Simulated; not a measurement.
**SiH4 (singlet): correlated methods under varied settings at distance H1–H2 along a hydrogen transfer = 1.076 Å**

Aim: run SiH4 (singlet) at one geometry under a spread of methods and options, and see what each costs and gives.

The runs use an electronic-structure code, Gaussian basis; the settings change from run to run.

10 further runs of the same task are left out: 1 for a mislabelled method, 9 that didn't finish.

## Step 1: The system

The geometry derives from fragments relaxed apart (PBE0/def2-TZVP) and kept rigid, so it is no stationary point. A hydrogen atom is moved between rigid fragments.

5 atoms, charge 0, spin multiplicity 1.

Atoms are counted from 1 here; the program's logs count them from 0.

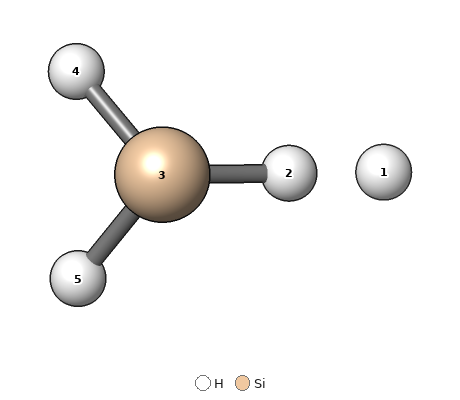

The geometry (hydrogen white, silicon light orange); atoms are numbered from 1 in the order of the file.

Geometry (Å):

| atom | x (Å) | y (Å) | z (Å) |
| --- | --- | --- | --- |
| H1 | -2.4303 | 0.0549 | 0.0000 |
| H2 | -1.3543 | 0.0549 | 0.0000 |
| Si3 | 0.0857 | 0.0549 | 0.0000 |
| H4 | 0.6979 | -0.8194 | 1.0900 |
| H5 | 0.6979 | -0.8194 | -1.0900 |

## Step 2: NEVPT4(SD)(6,3)/6-31G

in.yaml reads:

```yaml
crystal:
  periodic: [false, false, false]
  atoms:
    - {symbol: H, position_ang: [-2.430273, 0.054876, 0.000000]}
    - {symbol: H, position_ang: [-1.354273, 0.054876, 0.000000]}
    - {symbol: Si, position_ang: [0.085727, 0.054876, 0.000000]}
    - {symbol: H, position_ang: [0.697908, -0.819409, 1.090012]}
    - {symbol: H, position_ang: [0.697908, -0.819409, -1.090012]}
basis:
  gaussian: {orbitals: 6-31G}
correlation: {method: fic_nevpt4_sd, electrons: all, active_space: {window: {electrons: 6, orbitals: 3}}}
```

Run with:

```bash
dft run in.yaml --threads 1 --pin off --events-out ev --progress --plain --max-ram 2393MiB
```

The log of the run:

```text
Functional definition: HF
  name "HF"
  cite "Fock, Z. Phys. 61, 126 (1930) doi:10.1007/BF01340294"
  parent pbe
  exchange = exact_x
  correlation = 0
268 factors; integrals over basis functions are off by at most 5.7e-4 eV
mean field evaluation 1: about -7918.0027 eV, gradient 8.5e0 eV
mean field evaluation 2: about -7918.0044 eV, gradient 8.5e0 eV
mean field evaluation 4: about -7918.4401 eV, gradient 5.3e-1 eV
mean field evaluation 8: about -7918.4429 eV, gradient 1.6e-6 eV
mean field -7918.44293204 eV, -290.9974104390 hartree, gradient 1.6e-6 eV, S^2 0.000000; 0 other end points of the search recorded, 0 dependent functions left out; unrestricted orbitals would lower it
reference -7918.44293204 eV, -290.9974104390 hartree; 9, 9 occupied and 12, 12 virtual orbitals, 268 factors
state -7918.44293204 eV, -290.9974104390 hartree
state -7918.44293204 eV, -290.9974104390 hartree; corrected -7921.29475091 eV, -291.1022128495 hartree
WARN: 3 active orbitals are nearly empty or full. The corrections depend on them more than the energy does, and are more stable in an active space without them
Total energy: -7921.29475091 eV, -291.1022128495 hartree
```

Wall time 0.45 s (1 thread of Arm Neoverse V1, shared host).

From the report: 1 determinant; active occupations 2.00, 2.00, 2.00. The report marks this result as in doubt.

## Step 3: MP2 on RHF/def2-mTZVP

in.yaml: that of step 2 with these lines changed.

```diff
@@ -9,3 +9,5 @@
 basis:
-  gaussian: {orbitals: 6-31G}
-correlation: {method: fic_nevpt4_sd, electrons: all, active_space: {window: {electrons: 6, orbitals: 3}}}
+  gaussian: {orbitals: def2-mTZVP}
+magnetization: {spin_polarized: false}
+correlation: {method: mp2, electrons: all}
+output: {forces: true}
```

The command is unchanged.

The log of the run:

```text
Functional definition: HF
  name "HF"
  cite "Fock, Z. Phys. 61, 126 (1930) doi:10.1007/BF01340294"
  parent pbe
  exchange = exact_x
  correlation = 0
329 factors; integrals over basis functions are off by at most 7.7e-4 eV
mean field evaluation 1: about -7919.3335 eV, gradient 9.6e0 eV
mean field evaluation 2: about -7919.3336 eV, gradient 9.6e0 eV
mean field evaluation 4: about -7919.9050 eV, gradient 6.8e-1 eV
mean field evaluation 8: about -7919.9088 eV, gradient 9.1e-7 eV
mean field -7919.90884536 eV, -291.0512817598 hartree, gradient 4.2e-6 eV, S^2 0.000000; 0 other end points of the search recorded, 0 dependent functions left out; unrestricted orbitals would lower it
mean field evaluation 16: about -7920.2490 eV, gradient 9.7e0 eV
unrestricted determinant -7920.94496584 eV, -291.0893584853 hartree, S^2 0.8741
reference -7919.90884536 eV, -291.0512817598 hartree; 9, 9 occupied and 25, 25 virtual orbitals, 329 factors
second order -3.79595509 eV of doubles, -0.00000000 eV of singles
the calculation of the forces begins
Total energy: -7923.70480045 eV, -291.1907805365 hartree
Atom 0 at    -2.430273     0.054876     0.000000 Å, force     1.601690    -0.836021    -0.000000 eV/Å
Atom 1 at    -1.354273     0.054876     0.000000 Å, force    -5.361680     0.922555    -0.000000 eV/Å
Atom 2 at     0.085727     0.054876     0.000000 Å, force     4.869362    -0.404995     0.000000 eV/Å
Atom 3 at     0.697908    -0.819409     1.090012 Å, force    -0.554686     0.159231     0.058484 eV/Å
Atom 4 at     0.697908    -0.819409    -1.090012 Å, force    -0.554686     0.159231    -0.058484 eV/Å
Dipole moment:    -0.060249     0.041057    -0.000000 e Å
```

Run time: 0.3 s. Hardware: 1 thread of Arm Neoverse V1, shared host.

## Step 4: NEVPT4(SD)(2,2)/6-31G

in.yaml: that of step 3 with these lines changed.

```diff
@@ -9,5 +9,3 @@
 basis:
-  gaussian: {orbitals: def2-mTZVP}
-magnetization: {spin_polarized: false}
-correlation: {method: mp2, electrons: all}
-output: {forces: true}
+  gaussian: {orbitals: 6-31G}
+correlation: {method: fic_nevpt4_sd, electrons: valence, active_space: {window: {electrons: 2, orbitals: 2}, states: [{multiplicity: 1, weights: [1, 0.5]}, {multiplicity: 3, weights: [1]}], root: 1}}
```

Same command.

The log of the run:

```text
Functional definition: HF
  name "HF"
  cite "Fock, Z. Phys. 61, 126 (1930) doi:10.1007/BF01340294"
  parent pbe
  exchange = exact_x
  correlation = 0
450 factors; integrals over basis functions are off by at most 1.1e-7 eV
mean field evaluation 1: about -7918.0027 eV, gradient 8.5e0 eV
mean field evaluation 2: about -7918.0044 eV, gradient 8.5e0 eV
mean field evaluation 4: about -7918.4402 eV, gradient 5.3e-1 eV
mean field evaluation 8: about -7918.4430 eV, gradient 2.0e-6 eV
mean field -7918.44299766 eV, -290.9974128506 hartree, gradient 2.1e-6 eV, S^2 0.000000; 0 other end points of the search recorded, 0 dependent functions left out; unrestricted orbitals would lower it
reference -7918.44299766 eV, -290.9974128506 hartree; 9, 9 occupied and 12, 12 virtual orbitals, 450 factors
state -7919.29327048 eV, -291.0286598005 hartree
state -7914.91704689 eV, -290.8678365498 hartree
state -7919.29327048 eV, -291.0286598005 hartree; corrected -7921.64979799 eV, -291.1152605891 hartree
state -7914.91704689 eV, -290.8678365498 hartree; corrected -7918.75660996 eV, -291.0089378901 hartree
state -7918.88928348 eV, -291.0138135519 hartree
state -7918.88928348 eV, -291.0138135519 hartree; corrected -7921.20558349 eV, -291.0989360072 hartree
Total energy: -7918.75660996 eV, -291.0089378901 hartree
```

It took 0.36 s on 1 thread of Arm Neoverse V1, shared host.

From the report: 4 determinants; active occupations (of the averaged states) 1.29, 0.71.

## Step 5: BCCD(T) on UHF/def2-mTZVP

in.yaml: that of step 4 with these lines changed.

```diff
@@ -9,3 +9,4 @@
 basis:
-  gaussian: {orbitals: 6-31G}
-correlation: {method: fic_nevpt4_sd, electrons: valence, active_space: {window: {electrons: 2, orbitals: 2}, states: [{multiplicity: 1, weights: [1, 0.5]}, {multiplicity: 3, weights: [1]}], root: 1}}
+  gaussian: {orbitals: def2-mTZVP}
+magnetization: {spin_polarized: true, initial_magnetization: 0}
+correlation: {method: bccd_t, electrons: all, diis_vectors: 4}
```

Same command.

The log of the run:

```text
Functional definition: HF
  name "HF"
  cite "Fock, Z. Phys. 61, 126 (1930) doi:10.1007/BF01340294"
  parent pbe
  exchange = exact_x
  correlation = 0
329 factors; integrals over basis functions are off by at most 7.7e-4 eV
mean field evaluation 1: about -7919.3335 eV, gradient 6.8e0 eV
mean field evaluation 2: about -7919.3336 eV, gradient 6.8e0 eV
mean field evaluation 4: about -7919.9050 eV, gradient 4.8e-1 eV
mean field evaluation 8: about -7919.9088 eV, gradient 7.6e-7 eV
mean field evaluation 16: about -7920.9450 eV, gradient 1.8e-6 eV
mean field evaluation 32: about -7919.9089 eV, gradient 3.4e-2 eV
mean field evaluation 64: about -7917.2456 eV, gradient 1.1e1 eV
mean field evaluation 96: about -7920.9442 eV, gradient 1.3e-1 eV
mean field evaluation 128: about -7918.6269 eV, gradient 1.4e0 eV
mean field -7920.94496584 eV, -291.0893584853 hartree, gradient 5.0e-6 eV, S^2 0.874111; 6 other end points of the search recorded, 0 dependent functions left out
determinant -7920.94496584 eV, -291.0893584853 hartree, with singles and doubles -7924.69630428 eV, -291.2272176300 hartree
determinant -7918.54086987 eV, -291.0010095881 hartree, with singles and doubles -7923.64402241 eV, -291.1885469846 hartree
reference -7920.94496584 eV, -291.0893584853 hartree; 9, 9 occupied and 25, 25 virtual orbitals, 329 factors
second order -2.98178807 eV of doubles, -0.00000000 eV of singles
cycle   1  -3.76625218 eV  change   -1.5e-2 eV  update   1.8e-2
cycle   2  -3.76267479 eV  change    3.6e-3 eV  update   1.1e-2
cycle   3  -3.76762665 eV  change   -5.0e-3 eV  update   9.9e-3
cycle   4  -3.80407603 eV  change   -3.6e-2 eV  update   8.5e-3
cycle   5  -3.81688267 eV  change   -1.3e-2 eV  update   7.6e-3
cycle   6  -3.82586798 eV  change   -9.0e-3 eV  update   7.2e-3
cycle   7  -3.85429124 eV  change   -2.8e-2 eV  update   5.9e-3
cycle   8  -3.86695323 eV  change   -1.3e-2 eV  update   6.6e-3
cycle   9  -3.86781610 eV  change   -8.6e-4 eV  update   8.6e-3
cycle  10  -3.83757365 eV  change    3.0e-2 eV  update   6.2e-3
cycle  11  -3.85263584 eV  change   -1.5e-2 eV  update   2.0e-3
cycle  12  -3.82833640 eV  change    2.4e-2 eV  update   2.7e-3
cycle  13  -3.84092535 eV  change   -1.3e-2 eV  update   5.9e-4
cycle  14  -3.83121466 eV  change    9.7e-3 eV  update   1.0e-3
cycle  15  -3.83298099 eV  change   -1.8e-3 eV  update   2.0e-4
cycle  16  -3.83247019 eV  change    5.1e-4 eV  update   1.5e-4
cycle  17  -3.83262135 eV  change   -1.5e-4 eV  update   9.5e-5
cycle  18  -3.83271544 eV  change   -9.4e-5 eV  update   8.9e-5
cycle  19  -3.83279944 eV  change   -8.4e-5 eV  update   8.6e-5
cycle  20  -3.83292227 eV  change   -1.2e-4 eV  update   8.1e-5
cycle  21  -3.83328274 eV  change   -3.6e-4 eV  update   7.2e-5
cycle  22  -3.83331449 eV  change   -3.2e-5 eV  update   6.0e-5
cycle  23  -3.83335477 eV  change   -4.0e-5 eV  update   5.8e-5
cycle  24  -3.83357364 eV  change   -2.2e-4 eV  update   5.2e-5
cycle  25  -3.83365170 eV  change   -7.8e-5 eV  update   4.3e-5
cycle  26  -3.83369535 eV  change   -4.4e-5 eV  update   3.4e-5
cycle  27  -3.83364834 eV  change    4.7e-5 eV  update   1.7e-5
cycle  28  -3.83363589 eV  change    1.2e-5 eV  update   8.2e-6
cycle  29  -3.83362276 eV  change    1.3e-5 eV  update   4.8e-6
cycle  30  -3.83360693 eV  change    1.6e-5 eV  update   3.8e-6
cycle  31  -3.83359508 eV  change    1.2e-5 eV  update   2.9e-6
perturbative correction -0.17647169 eV, -0.0064852149 hartree
Total energy: -7924.95503261 eV, -291.2367257209 hartree
```

Run time: 3 s. Hardware: 1 thread of Arm Neoverse V1, shared host.

From the report: ⟨S²⟩ of the determinant 0.874 (pure singlet: 0.00); correlation -4.0101 eV; largest double amplitude 0.26. The determinant is far from a pure spin state, so its energy mixes those of several spin states (harmless only where they are near-degenerate, as at dissociation).

## Step 6: The runs in one table

 † marks a result that the program doubts.

| level | correlated | functions | energy (eV) | time |
| --- | --- | --- | --- | --- |
| NEVPT4(SD)(6,3)/6-31G † | all | 21 | -7921.2948 | 0.45 s |
| MP2 on RHF/def2-mTZVP | all | 34 | -7923.7048 | 0.3 s |
| NEVPT4(SD)(2,2)/6-31G (excited root 1 of an average) | valence | 21 | -7918.7566 | 0.36 s |
| BCCD(T) on UHF/def2-mTZVP | all | 34 | -7924.9550 | 3 s |

## Step 7: Outcome

```
quantity                           value
    runs                               4
quickest    MP2 on RHF/def2-mTZVP, 0.3 s
 slowest  BCCD(T) on UHF/def2-mTZVP, 3 s
```

What this shows: Total energies in different bases, with other cores or another treatment of relativity can't be set against each other. BCCD(T) on UHF/def2-mTZVP took 10 times as long as MP2 on RHF/def2-mTZVP; the jobs differ in more than the method.
